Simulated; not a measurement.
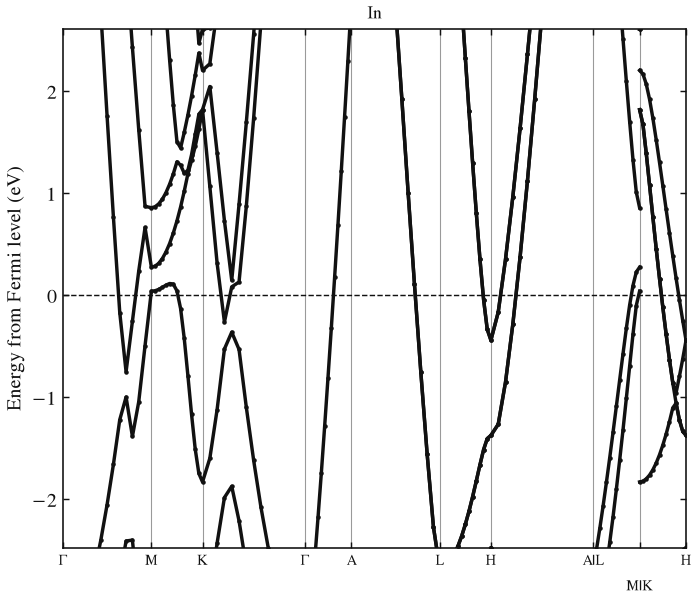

Band structure. Energies are counted from the Fermi level.

### What lattice type does the k path imply?

A hexagonal (primitive) lattice: the path Γ–M–K–Γ–A–L–H–A|L–M|K–H runs through the special points of its Brillouin zone.

The input:

```yaml
crystal:
  lattice:
    - [3.335484782, 0.0, 0.0]
    - [-1.667742391, 2.8886145552, 0.0]
    - [0.0, 0.0, 5.50914292]
  atoms:
    - { symbol: In, position: [0.6666666667, 0.3333333333, 0.75] }
    - { symbol: In, position: [0.3333333333, 0.6666666667, 0.25] }
hamiltonian:
  xc: pbe
  pseudopotentials: { kind: nc }
kpoints:
  mp_grid: { grid: [9, 9, 5] }
  band_path:
    path:
      - [[0.0, 0.0, 0.0], [0.5, 0.0, 0.0], [0.3333333333, 0.3333333333, 0.0], [0.0, 0.0, 0.0], [0.0, 0.0, 0.5], [0.5, 0.0, 0.5], [0.3333333333, 0.3333333333, 0.5], [0.0, 0.0, 0.5]]
      - [[0.5, 0.0, 0.5], [0.5, 0.0, 0.0]]
      - [[0.3333333333, 0.3333333333, 0.0], [0.3333333333, 0.3333333333, 0.5]]
    npoints: 14
scf:
  occupations: { method: fermi_dirac, width: 0.05 }
  n_extra_bands: 6
output:
  forces: true
  stress: true
  eigenvalues: true
  fatbands: false
  write_density: true
  write_potential: true
  elf: true
  volumetric_format: npy
```

System: hcp In, space group P6_3/mmc (No. 194), 2 atoms in the cell.

Computed with an electronic-structure code: PBE, NC, no spin polarisation, no spin-orbit coupling, 9×9×5 k mesh, 952 eV cutoff, Fermi-Dirac smearing of 0.05 eV.

### Metal, semiconductor or insulator?

A metal: bands cross the Fermi level along this path.

Spin-orbit coupling is left out, which matters for In. This isn't the form of In at room conditions, which is tetragonal. Bands are joined in order of energy, so crossings between the computed points show as kinks or gaps.

Time and hardware: the PBE band structure behind this (2 atoms in its input) needed 6.1 s on 2 threads of Arm Neoverse V2, with a peak memory of 0.46 GiB. Launch command: `dft run input.yaml --threads 2 --pin off --max-ram 5632MiB --backend cpu --events-out ev --progress --plain --runs-dir out`. The host was shared with other jobs. The program was a development build.
